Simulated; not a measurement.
## Run report: Al7F6 (charge −1), single-point calculation

The run: single-point calculation of Al7F6, charge −1. Method and program: RKS PBE-D4/def2-TZVP.

The geometry comes from this level: PBE-D4/def2-SVP.

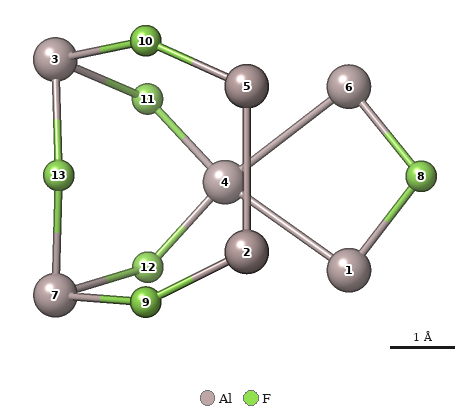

The input geometry (ball-and-stick view, seen on its broad side; atoms are numbered from 1 in the order of the input). Sticks mark near contacts. Bond lengths as drawn: Al–Al 2.59 to 2.62 Å and Al–F 1.81 to 2.03 Å.

## Input
```yaml
crystal:
  periodic: [false, false, false]
  atoms:
    - {symbol: Al, position_ang: [-1.656855, 2.246899, -0.349544]}
    - {symbol: Al, position_ang: [-1.074505, 0.172762, -1.965921]}
    - {symbol: Al, position_ang: [1.946701, -1.950220, 1.061140]}
    - {symbol: Al, position_ang: [-0.239199, 0.724382, 1.193493]}
    - {symbol: Al, position_ang: [1.508794, 0.438361, -1.605442]}
    - {symbol: Al, position_ang: [1.206546, 2.540501, 0.048787]}
    - {symbol: Al, position_ang: [-1.730388, -2.327322, 0.547042]}
    - {symbol: F, position_ang: [-0.220804, 3.374794, -0.904373]}
    - {symbol: F, position_ang: [-1.806019, -1.309197, -1.141927]}
    - {symbol: F, position_ang: [2.270718, -0.886698, -0.569461]}
    - {symbol: F, position_ang: [1.120944, -0.278845, 1.852407]}
    - {symbol: F, position_ang: [-1.502972, -0.545344, 1.481510]}
    - {symbol: F, position_ang: [0.177050, -2.200063, 0.352276]}
basis:
  gaussian: {orbitals: def2-TZVP, initial_orbitals: start.molden}
total_charge: -1
hamiltonian: {xc: pbe, dispersion: d4}
scf: {omitted_lower_state_checks: [starts]}
output: {orbitals: {seedname: orbitals}}
```

Run as:
```bash
dft run in.yaml --threads 4 --pin off --events-out ev --progress --plain --max-ram 6963MiB
```

## The program's output
```
Functional definition: PBE
  name "PBE"
  cite "Perdew, Burke & Ernzerhof, Phys. Rev. Lett. 77, 3865 (1996) doi:10.1103/PhysRevLett.77.3865"
  parent pbe
  parameter kappa = 0.804
  parameter beta = 0.06672455060314922
  exchange = pbe_x(kappa = kappa, mu = beta*pi^2/3)
  correlation = pbe_c(beta = beta)
these checks for a lower state are left out or cut short: starts
2749 factors; their error is unknown
mean field evaluation 1: about -62462.6679 eV, gradient 2.0e1 eV
mean field evaluation 2: about -62463.0235 eV, gradient 4.7e-1 eV
mean field evaluation 4: about -62463.0047 eV, gradient 1.2e-1 eV
mean field evaluation 8: about -62463.0048 eV, gradient 1.5e-5 eV
mean field -62463.00476434 eV, -2295.4730861442 hartree, gradient 1.5e-5 eV, S^2 0.000000; 0 other end points of the search recorded, 0 dependent functions left out
reference -62463.00480937 eV, -2295.4730877989 hartree; 73, 73 occupied and 372, 372 virtual orbitals, 2749 factors
Total energy: -62463.76245097 eV, -2295.5009306141 hartree
Checks for a lower state left out: starts
```

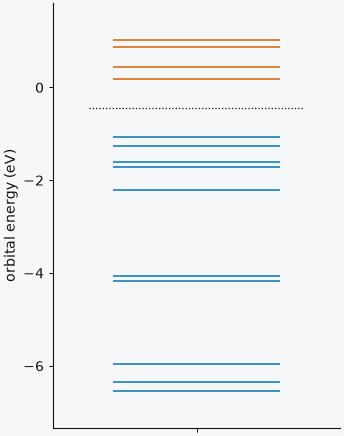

Orbital energies near the frontier; the dotted line parts filled from empty levels, and levels within 0.02 eV of each other stand side by side. Highest filled −1.08 eV, lowest empty 0.18 eV, 1.26 eV apart.

## Results in brief

| quantity | value |
| --- | --- |
| outcome | converged |
| total energy | −62463.7625 eV |
| mean-field energy | −62463.0048 eV |
| dispersion energy | −0.7576 eV |
| SCF solution under orbital rotations | stable |
| HOMO | −1.08 eV |
| LUMO | 0.18 eV |
| hardware | 4 threads of Arm Neoverse V2, 23 GiB of memory available, shared host |
| wall time | 13 s (CPU time 49 s) |
| peak memory | 1.4 GiB |
